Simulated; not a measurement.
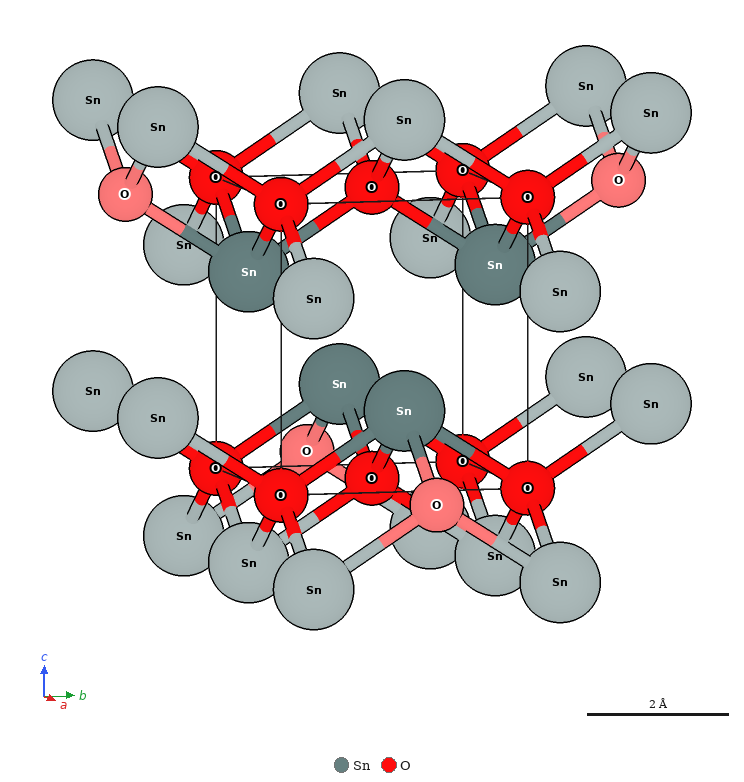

Fig. 1: The input geometry (ball-and-stick view of the cell of the calculation, seen slightly off an axis; neighbours outside the cell are drawn fainter). Near neighbours in the crystal (not all of them lie inside the picture): Sn has 4 O at 2.15 Å; O has 4 Sn at 2.15 Å.

## Phonon calculation of SnO

The run: phonon calculation of SnO (P4/nmm, 4 atoms in the cell). Method and program: DFT LDA, scalar-relativistic, plane waves, PAW, no spin polarisation.

The structure derives from an entry of the Crystallography Open Database. It belongs to a series of runs on one base structure; here: zone-centre phonons at 15 GPa.

Input file:
```yaml
crystal:
  lattice:
    - [3.6224776308, 0.0, 0.0]
    - [0.0, 3.6224776308, 0.0]
    - [0.0, 0.0, 4.1589909751]
  atoms:
    - { symbol: Sn, position: [0.0, 0.5, 0.2778420473] }
    - { symbol: Sn, position: [0.5, 0.0, 0.7221579527] }
    - { symbol: O, position: [0.0, 0.0, 0.0] }
    - { symbol: O, position: [0.5, 0.5, 0.0] }
basis:
  ecutwfc: 420
kpoints:
  mp_grid: { grid: [12, 12, 10] }
hamiltonian:
  xc: lda
scf:
  occupations: { method: fermi_dirac, width: 0.15 }
output:
  eigenvalues: true
phonons:
  method: dfpt
  eigenvectors: true
```

Launch command:
```bash
dft run input.yaml --threads 1 --pin off --max-ram 3072MiB --backend cpu --events-out ev --progress --plain --runs-dir out
```

Output:
```
zone centre: on kpoints.mp_grid the ground state, and the responses unless they are solved on pairs of k-points, stand on 294 of the mesh's 1440 k-points, reduced under 4 symmetry operations, with k and −k counted as one. Each operation leaves every solved displacement unchanged or reverses it
Engine: dft, x86_64-unknown-linux-gnu
Pseudopotentials: kind: paw
Pseudopotential: Sn, paw, valence charge 14, recommended cutoff 420 eV (normal), Sn.paw
Pseudopotential: O, paw, valence charge 6, recommended cutoff 420 eV (normal), O.paw
Functional definition: SPW92
  exchange = slater_x
  correlation = pw_c
Crystal: 4 atoms, lattice volume = 54.576 Å³
Basis set: ecut = 420 eV, 1037 PW (Γ), exchange–correlation on 60×60×60 points (8 copies of the dense FFT grid, shifted against one another)
Bands: 24, of which v1, the nominal top of the filled ones, is band 20 counted from 1 (19 counted from 0)
Symmetry: 16 space group operations
k-points: 294 of 1440 (irreducible under 4 space group operations, time reversal used)
Non-local potential: Sn, projectors of the file, l = 0: 2, l = 1: 2, l = 2: 2, l = 3: 2
Non-local potential: O, projectors of the file, l = 0: 2, l = 1: 2, l = 2: 1
PAW form: soft (Blöchl's): semilocal exchange-correlation on the pseudo side does not see the compensation charge
PAW frozen core: Sn, regenerated for the run's functional, and the local potential with it (the file was generated under x = pbe(κ = 0.804, μ = 0.2195149727645171), c = pbe(β = 0.06672455060314922))
PAW frozen core: O, regenerated for the run's functional, and the local potential with it (the file was generated under x = pbe(κ = 0.804, μ = 0.2195149727645171), c = pbe(β = 0.06672455060314922))
PAW one-centre angular grid: Sn, 590 points (default); XC on 64 Gauss nodes
PAW one-centre angular grid: O, 110 points (default); XC on 64 Gauss nodes
Initial density: superposition of atomic densities (neutral atoms: chi_scale 0, normalization atom), corrected by the library's trained network
Initial wavefunctions: pseudopotential atomic-orbital guess
Functional: x = slater, c = lda
SCF iter   1: F=—  HF=-12869.457316 eV  |F-HF|=—  |Δ(HF+E_count)|=         —  Δρ=1.66e-2  dr2=1.13e-1  ethr=1.77e-3  ⟨swp⟩=5.4  Hψ=30261  notcnv=0
preconditioner: auto → Kerker (q_TF=auto, 2.591 Å⁻¹)  [metal: Δε(μ)=0.040 eV  Ē_g=18.786 eV  σ=0.150 eV  W_gap=0.07  n_scr=18 (ndim 8)  ℏωp=31.8 eV  f_vac=0.000  D(μ)=0.44/eV (n_scr^D=0)]
SCF iter   2: F=—  HF=-12869.426194 eV  |F-HF|=—  |Δ(HF+E_count)|=   3.11e-2  Δρ=4.68e-3  dr2=6.24e-3  ethr=2.82e-4  ⟨swp⟩=2.2  Hψ=12190  notcnv=0
SCF iter   3: F=—  HF=-12869.424430 eV  |F-HF|=—  |Δ(HF+E_count)|=   1.76e-3  Δρ=2.06e-3  dr2=1.57e-3  ethr=1.56e-5  ⟨swp⟩=2.5  Hψ=12037  notcnv=0
SCF iter   4: F=—  HF=-12869.423983 eV  |F-HF|=—  |Δ(HF+E_count)|=   4.47e-4  Δρ=4.35e-4  dr2=1.57e-4  ethr=3.92e-6  ⟨swp⟩=2.0  Hψ=12781  notcnv=0
SCF iter   5: F=—  HF=-12869.423956 eV  |F-HF|=—  |Δ(HF+E_count)|=   2.70e-5  Δρ=1.60e-4  dr2=2.71e-5  ethr=3.92e-7  ⟨swp⟩=2.1  Hψ=12816  notcnv=0
SCF iter   6: F=—  HF=-12869.423947 eV  |F-HF|=—  |Δ(HF+E_count)|=   8.72e-6  Δρ=3.27e-5  dr2=9.69e-7  ethr=6.77e-8  ⟨swp⟩=2.8  Hψ=12110  notcnv=0
SCF iter   7: F=—  HF=-12869.423948 eV  |F-HF|=—  |Δ(HF+E_count)|=   6.28e-7  Δρ=5.05e-6  dr2=1.29e-8  ethr=2.42e-9  ⟨swp⟩=2.1  Hψ=9726  notcnv=0
SCF iter   8: F=—  HF=-12869.423948 eV  |F-HF|=—  |Δ(HF+E_count)|=   2.64e-9  Δρ=1.22e-6  dr2=5.55e-10  ethr=3.22e-11  ⟨swp⟩=2.0  Hψ=12851  notcnv=0
SCF iter   9: F=—  HF=-12869.423948 eV  |F-HF|=—  |Δ(HF+E_count)|=  1.82e-12  Δρ=2.11e-7  dr2=2.44e-11  ethr=1.39e-12  ⟨swp⟩=2.2  Hψ=12896  notcnv=0
SCF iter  10: F=-12869.423948 eV  HF=-12869.423948 eV  |F-HF|=0.00e0  |Δ(HF+E_count)|=    0.00e0  Δρ=9.75e-8  dr2=4.73e-12  ethr=1.00e-12  ⟨swp⟩=6.0  Hψ=32640  notcnv=0
the search or the solves at the SCF's close seem to have found levels that the self-consistency loop had missed (the run counts 2). By its estimate they hold under 1e-12 electrons; where the run keeps them, the occupations were computed again with them
SCF 1 converged in 10 iterations: F = -12869.423948 eV  dr2 = 4.73e-12
  greatest PAW one-centre occupation: 0.995 electrons in one spin orbital (limit 2), on the Sn atom at site 1 (counted from 0), in its partial waves of l = 2
```

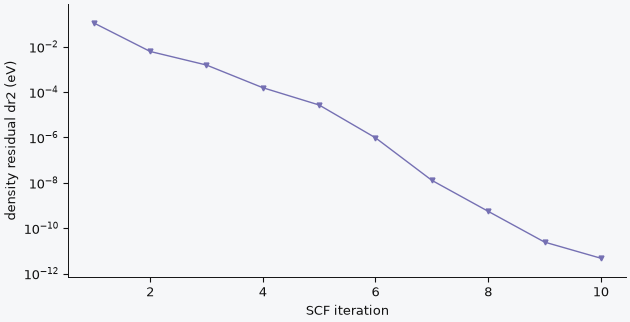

Fig. 2: Convergence of the self-consistent field: density residual dr2 against the SCF iteration. The residual falls at every step.

```
DFPT response loops at Γ: preconditioner auto → Kerker (q_TF=auto, 2.591 Å⁻¹) (partly filled bands, converged f_vac=0.000); β = 1.00, the filter's whole step (`scf.mixing.beta` (0.50) is not read by the response loops under this deck's `scf.mixing.preconditioner`; to damp them name `kerker` or `kerker_dos`, under which they read `scf.mixing.beta`, and type it under 1.00, their step now; both keys bind the ground state too); Broyden in place of MSR1
SCF converged after 10 iterations
Free energy (F): -12869.423948 eV
Harris-Foulkes:  -12869.423948 eV  (|F-HF|=0.00e0)
Internal energy: -12869.392905 eV  (E = F + TS)
E sigma→0 (E₀):  -12869.408427 eV
Entropy (-TS):   -0.031043 eV (-7.761 meV/atom)
Fermi energy:    13.781828 eV
--- Per-component energies (eV) ---
  E_band       = -52.591942
  E_kinetic    = 735.512617
  E_local      = -1965.650558  (includes V_loc(G=0)·N_el)
  E_nonlocal   = 46.332542
  E_hartree    = 1154.979991
  E_xc         = -906.322839
  E_vxc        = -388.222072  (∫ρ·V_xc dr)
  E_paw        = -8288.653812  (= ΣΔE_a)
  E_vpaw       = -790.529427  (= ΣTr[D̂ρ^β])
  E_aug_tail   = 0.005022  (compensation charges beyond the density's cutoff)
  E_ewald      = -3646.639508
  E_core_change = 1.043639  (= ΣΔE_core)
  E_smearing   = -0.031043  (= −TS)
  E_closure    = 0.000000  (closes the sum)
  Σ components = -12869.423948   (vs F -12869.423948, Δ=0.00e0)
--- Band table (eV; the first three rows and the last of 294) ---
  k-point 0: bands = ["-8.7471", "-8.1418", "-8.1418", "-8.0690", "-8.0479", "-8.0448", "-7.9049", "-7.8631", "-7.8631", "-7.8597", "-7.5536", "-3.8114", "5.4764", "5.5664", "6.4283", "6.4283", "9.7010", "10.1986", "10.1986", "13.9743", "17.2526", "17.7963", "17.7963", "20.2468"]
  k-point 1: bands = ["-8.7377", "-8.1361", "-8.1361", "-8.0679", "-8.0576", "-8.0414", "-7.9063", "-7.8712", "-7.8712", "-7.8632", "-7.5356", "-3.8121", "4.4892", "6.4635", "6.4635", "6.6794", "9.6834", "10.1983", "10.1983", "13.9993", "16.9381", "17.4309", "17.4309", "19.9015"]
  k-point 2: bands = ["-8.7116", "-8.1191", "-8.1191", "-8.0843", "-8.0639", "-8.0317", "-7.9106", "-7.8941", "-7.8941", "-7.8730", "-7.4882", "-3.8139", "3.6258", "6.5590", "6.5590", "7.9214", "9.6364", "10.1961", "10.1961", "14.0310", "16.2533", "16.7251", "16.7251", "19.0386"]
  k-point 293: bands = ["-8.6704", "-8.6704", "-8.0318", "-8.0318", "-8.0257", "-8.0257", "-7.9645", "-7.9645", "-7.8884", "-7.8884", "-4.8481", "-4.8481", "3.7537", "3.7537", "6.6421", "6.6421", "9.9369", "9.9369", "10.9361", "10.9361", "15.7747", "15.7747", "19.7041", "19.7041"]
--- Phonons (Γ-DFPT): 4 representative perturbations + reference, on 294 of 1440 k-points (Σ response iterations 12) ---
  k mesh reduced under 4 symmetry operations, with k and −k counted as one. Each operation leaves every solved displacement unchanged or reverses it
  ASR residual: 4.304e-5 → 0.000e0 eV/Å²; symmetrization residual: 3.164e-6 eV/Å²
  ASR residual per site (eV/Å²): 2.54e-5 2.54e-5 4.30e-5 4.30e-5
  Γ frequencies (cm⁻¹): 0.00 0.00 0.00 147.94 147.94 238.69 341.54 341.54 393.31 412.85 557.03 557.03
  non-analytic LO–TO correction: not included (Born effective charges unavailable; polar crystals: no LO–TO splitting at Γ)
```

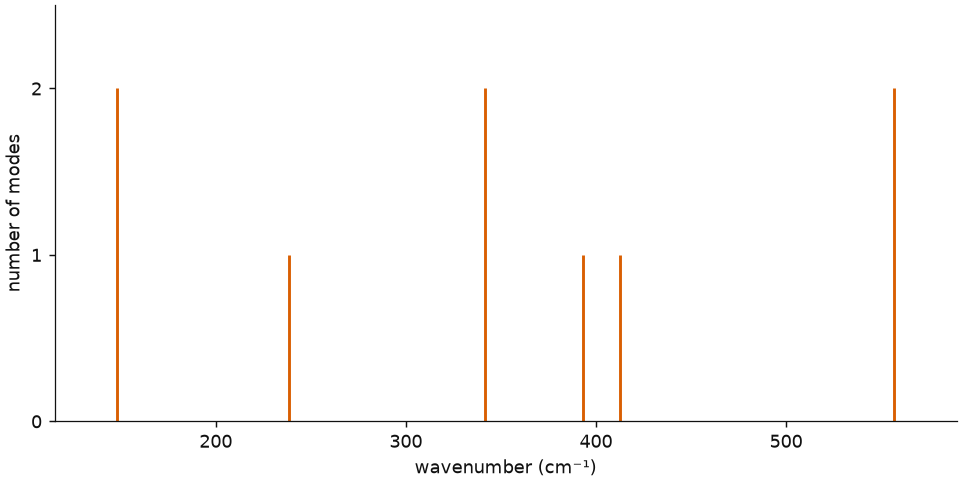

Fig. 3: Optical phonons at the zone centre (no LO–TO term); neighbouring modes closer than 3 cm⁻¹ are counted in one stick. 9 modes from 148 to 557 cm⁻¹, none imaginary.

Summary:

```csv
quantity,value
outcome,converged
space group (tolerance 0.01 Å),P4/nmm (129)
electrons treated,40
free energy,−12869.4239 eV
Fermi energy,13.782 eV
gap on the k-point mesh,none (metallic)
hardware,"1 thread of Intel Xeon @ 2.70GHz, 189 GiB of memory available, shared host"
wall time,2.6 min
peak memory,1.5 GiB
```

Remarks:

Results for this metal are sensitive to the k-point mesh.
